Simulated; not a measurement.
Related calculations, starting from Cs2HgSe2 (Pbam).

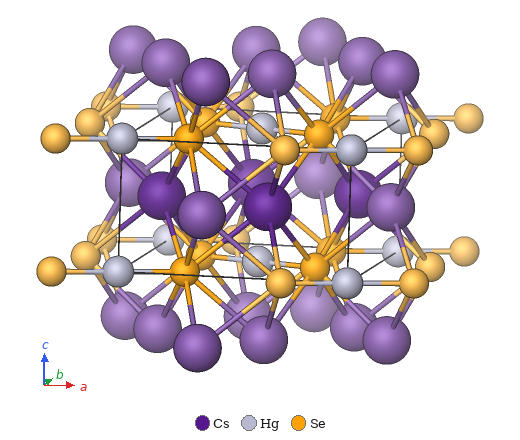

The structure (caesium purple, mercury light grey, selenium orange). Some periodic images of atoms are drawn too.

```xyz
10
Lattice="8.1849 0.0000 0.0000 0.0000 10.3302 0.0000 0.0000 0.0000 4.7112" Properties=species:S:1:pos:R:3 pbc="T T T"
Cs    3.2103    8.6062    2.3556
Cs    4.9746    1.7240    2.3556
Cs    7.3027    6.8891    2.3556
Cs    0.8822    3.4411    2.3556
Hg    4.0925    5.1651    0.0000
Hg    0.0000    0.0000    0.0000
Se    1.8846    6.1408    0.0000
Se    6.3003    4.1894    0.0000
Se    5.9770    9.3545    0.0000
Se    2.2079    0.9757    0.0000
```

The cell and positions come from the Crystallography Open Database and are kept as given unless a step says otherwise. Spin-orbit coupling is left out unless a run names it.

Gaps on one mesh (2×2×4 mesh, 1043 empty bands, screening to 110 eV, PAW set soft_1 files) as the start is changed. Program: an electronic-structure code.

| run | exact-exchange fraction | start gap (eV) | G0W0 gap (eV) |
| --- | --- | --- | --- |
| PBE | 0 | 2.004 | 3.446 |
| PBE with 30 % screened exact exchange | 0.3 | 3.072 | 3.968 |
| PBE with 40 % screened exact exchange | 0.4 | 3.445 | 4.119 |
| PBE with 60 % screened exact exchange | 0.6 | 4.210 | 4.396 |

Question: Fit the last column against the exact-exchange fraction by a straight line and predict the withheld run, PBE with 35 % screened exact exchange (exact-exchange fraction = 0.35). How good is the prediction?

Least squares: the means are x = 0.325 and y = 3.982 eV; Σ(x − x̄)(y − ȳ) = 0.2988 and Σ(x − x̄)² = 0.1875, so the slope is 1.594.

G0W0: 3.464 +1.5936 x eV, with an r.m.s. residual of 0.022 eV. It predicts 4.022 eV; the run gave 4.045 eV, a miss of +0.023 eV, 2 % of the range of the series. The prediction is good.

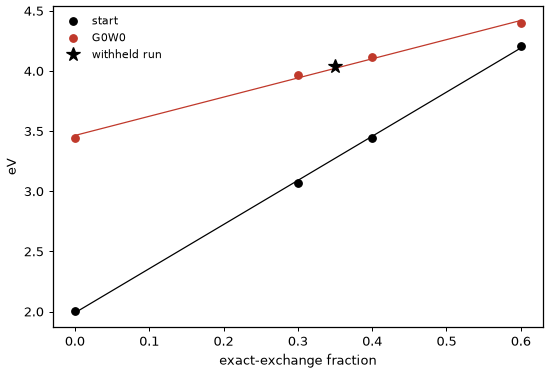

The fit and the withheld run.

The start's gap rises by 3.67 eV per unit and the G0W0 gap by 1.59 eV, 43 % of it: G0W0 removes part of the dependence on its start, not all.

Limits: not at the basis limit; no spin-orbit coupling; coarse k mesh.

Measured cost of this study's runs, whether or not they are used above (G0W0, Cs2HgSe2, 10 atoms, k-mesh 2×2×4, cutoff 420 eV, 1043 empty bands, screening cutoff 110 eV, contour deformation), all on 1 × NVIDIA H100 80GB HBM3 (shared by up to 6 runs) with 2 threads of AMD EPYC 7R13 (Zen 3), shared host:

| level | runs | wall time |
| --- | --- | --- |
| PBE | 1 | 5.4 min |
| PBE-type hybrid | 4 | 7 to 11 min each |

[Paths, hosts, dates, memory and timing lines, banners, echoed tables and standing remarks are left out of the program output.]

[Logs are printed without paths, hosts, clocks, repeated set-up lines and the standing remarks that a program may print on its own settings, such as how far it seeks lower states.]

[Runs of the session that timed out or met a known fault of the program may be left out.]

[Cells called generated may have been cut or substituted from an entry of the Crystallography Open Database or the Materials Project.]

[Hosts, paths, dates, database ids (printed as entryN), source tags and the programs' standing remarks are cut or masked in the printed files.]
